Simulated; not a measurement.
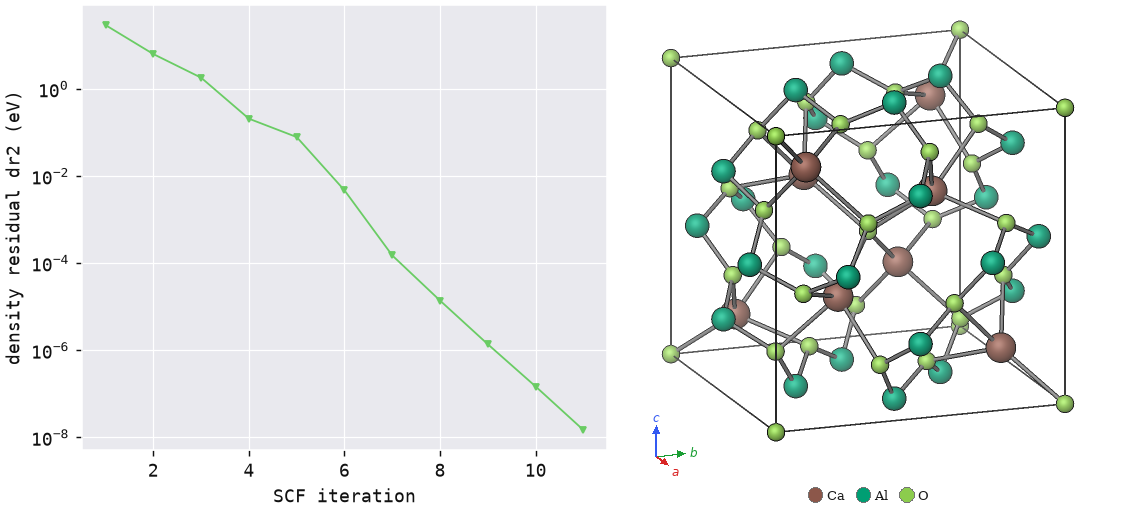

Beside the plot: the structure in its conventional cell.

The plot shows the SCF iterations of a calculation: density residual dr2.

Ca₄Al₆O₁₃ (23 atoms in the cell), run with an electronic-structure code.

```
crystal:
  lattice:
    - [-4.43, 4.43, 4.43]
    - [4.43, -4.43, 4.43]
    - [4.43, 4.43, -4.43]
  atoms:
    - { symbol: Ca, position: [0.3254015934, 0.3254015934, 0.3254015934] }
    - { symbol: Ca, position: [0.6745984066, 0.0, 0.0] }
    - { symbol: Ca, position: [0.0, 0.0, 0.6745984066] }
    - { symbol: Ca, position: [0.0, 0.6745984066, 0.0] }
    - { symbol: Al, position: [0.5, 0.25, 0.75] }
    - { symbol: Al, position: [0.75, 0.5, 0.25] }
    - { symbol: Al, position: [0.5, 0.75, 0.25] }
    - { symbol: Al, position: [0.25, 0.5, 0.75] }
    - { symbol: Al, position: [0.25, 0.75, 0.5] }
    - { symbol: Al, position: [0.75, 0.25, 0.5] }
    - { symbol: O, position: [0.0, 0.0, 0.0] }
    - { symbol: O, position: [0.4369384243, 0.4369384243, 0.7020542067] }
    - { symbol: O, position: [0.5630615757, 0.2651157823, 0.0] }
    - { symbol: O, position: [0.7348842177, 0.7348842177, 0.2979457933] }
    - { symbol: O, position: [0.2651157823, 0.5630615757, 0.0] }
    - { symbol: O, position: [0.7020542067, 0.4369384243, 0.4369384243] }
    - { symbol: O, position: [0.0, 0.5630615757, 0.2651157823] }
    - { symbol: O, position: [0.2979457933, 0.7348842177, 0.7348842177] }
    - { symbol: O, position: [0.0, 0.2651157823, 0.5630615757] }
    - { symbol: O, position: [0.5630615757, 0.0, 0.2651157823] }
    - { symbol: O, position: [0.4369384243, 0.7020542067, 0.4369384243] }
    - { symbol: O, position: [0.2651157823, 0.0, 0.5630615757] }
    - { symbol: O, position: [0.7348842177, 0.2979457933, 0.7348842177] }
kpoints:
  mp_grid: { grid: [3, 3, 3] }
scf:
  occupations: { method: fermi_dirac, width: 0.02 }
  max_iter: 75
hamiltonian:
  xc: pbe
  pseudopotentials: { kind: paw }
  hubbard: { sites: [{ species: Ca, l: p, u_eff: 20.0 }] }
output:
  forces: true
  stress: true
  populations: true
  efg:
    quadrupole_moments_barn: { Ca: -0.0408, Al: 0.1466, O: -0.02558 }
    contact_densities: true
```

Run as:
```bash
dft run input.yaml --threads 1 --pin off --max-ram 3072MiB --backend cpu --events-out ev --progress --plain --runs-dir out
```

**Was self-consistency reached?**

Converged, in 11 iterations. The residual falls at every step.

**What is the residual at the start and at the end?**

It starts near 30 and ends near 10⁻⁸ eV.

**Is anything amiss with this input?**

The input holds a fault (an enormous or negative U). The SCF closed all the same, which doesn't make the results meaningful for the real system.

The run behind this (23 atoms in its input) took 29 s (wall time) on one thread of Arm Neoverse V1. The host was shared with other jobs. The program was a development build.
